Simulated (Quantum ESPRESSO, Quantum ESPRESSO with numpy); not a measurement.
# InAs: pressure against V/V0, fitted and tested on a withheld row

The database entry behind the starting cell differs from later determinations by our own check (about 0.4 % short), so it need not match the best structure at ambient conditions.

System: InAs, 1 In and 1 As in the cell, space group F-43m. Cell as run: a = 4.373, b = 4.373, c = 4.373 Å, angles 60.0, 60.0, 60.0°, 2 atoms. From the study “InAs: band edges against volume”.

Method: DFT PBE, scalar-relativistic, plane waves, PseudoDojo norm-conserving pseudopotentials, table sr-pbe-0.4.1-standard (Quantum ESPRESSO 7.5). Settings shared by all rows: cutoff 84 Ry, 8×8×8 k-mesh. Semilocal functionals usually give gaps that are too small, and light masses that are too light along with them. Spin–orbit coupling is left out, which can shift and split bands of the heavier elements.

Symmetry fixes shape and sites; hole masses are thermal values and scatter by a few per cent.

The table, with one value held back:

```
V/V0  pressure (GPa)
0.88               ?
0.91            5.92
0.94            3.64
0.96            2.32
0.98            1.15
   1            0.11
1.02           -0.82
1.04           -1.65
1.06           -2.38
```

Q: What pressure should the row at V/V0 = 0.88 hold? Fit a suitable law to the other rows.

**Law.** The bulk modulus is B = −dP/d ln V, and it changes with volume, so the pressure is fitted as a parabola in u = ln(V/0.98). In symbols, P = c0 + c1 u + c2 u², with pressure in GPa.

**Fit.** Least squares on 8 rows gives c0 = 1.1523, c1 = -54.7689 and c2 = 126.671.

```
V/V0          u  computed     fit  computed − fit
0.91  -0.074108      5.92   5.907           0.013
0.94  -0.041673      3.64   3.655          -0.015
0.96  -0.020619      2.32   2.335          -0.015
0.98          0      1.15   1.152          -0.002
   1   0.020203      0.11   0.098           0.012
1.02   0.040005     -0.82  -0.836           0.016
1.04   0.059423     -1.65  -1.655           0.005
1.06   0.078472     -2.38  -2.365          -0.015
```

At V = 0.98, where u = 0, the slope gives B = −dP/d ln V = 54.8 GPa. The fit crosses zero pressure at u = 0.0222, V = 1.002.

**Prediction.** At V/V0 = 0.88, u = -0.10763, so the law predicts 8.515 GPa. The computed value is 8.57 GPa, 0.055 above the prediction (0.7 % of it). The row lies beyond the fitted rows, so this is an extrapolation. The miss is 4.4 times the rms residual of the fit, 0.013.

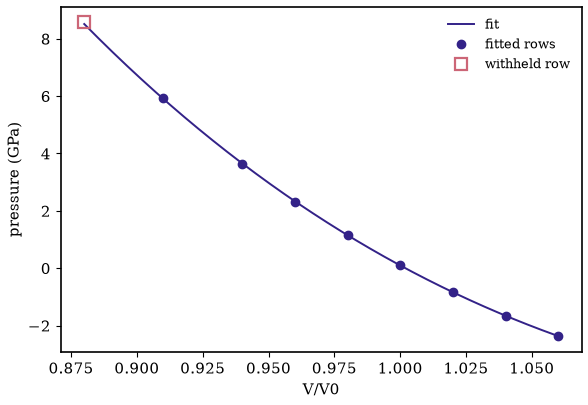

The rows, the fitted law and the withheld row.

Measured cost of this study's runs, whether or not they are used above (Quantum ESPRESSO's pw.x, PBE, InAs, 2 atoms, cutoff 84 Ry), all on 4 MPI ranks of Arm Neoverse V1, shared host:

| run | k-mesh | dense mesh | runs | wall time |
| --- | --- | --- | --- | --- |
| SCF | 6×6×6 | – | 1 | 5.9 s |
| cell relaxation | 8×8×8 | – | 1 | 88 s |
| SCF | 8×8×8 | – | 10 | 13 to 20 s each |
| states at fixed density | 14×14×14 | 14×14×14 | 9 | 29 to 36 s each |
| bands at fixed density | – | – | 10 | 14 to 53 s each |

Each time is that of one step. Some steps read the files of earlier runs, which need not all be listed here.

[Launcher and loader lines and one remark on files are left out of these logs.]

[Logs are printed without paths, hosts, clocks, repeated set-up lines and the standing remarks that a program may print on its own settings, such as how far it seeks lower states.]

[Hosts, paths, dates, database ids (printed as entryN), source tags and the programs' standing remarks are cut or masked in the printed files.]
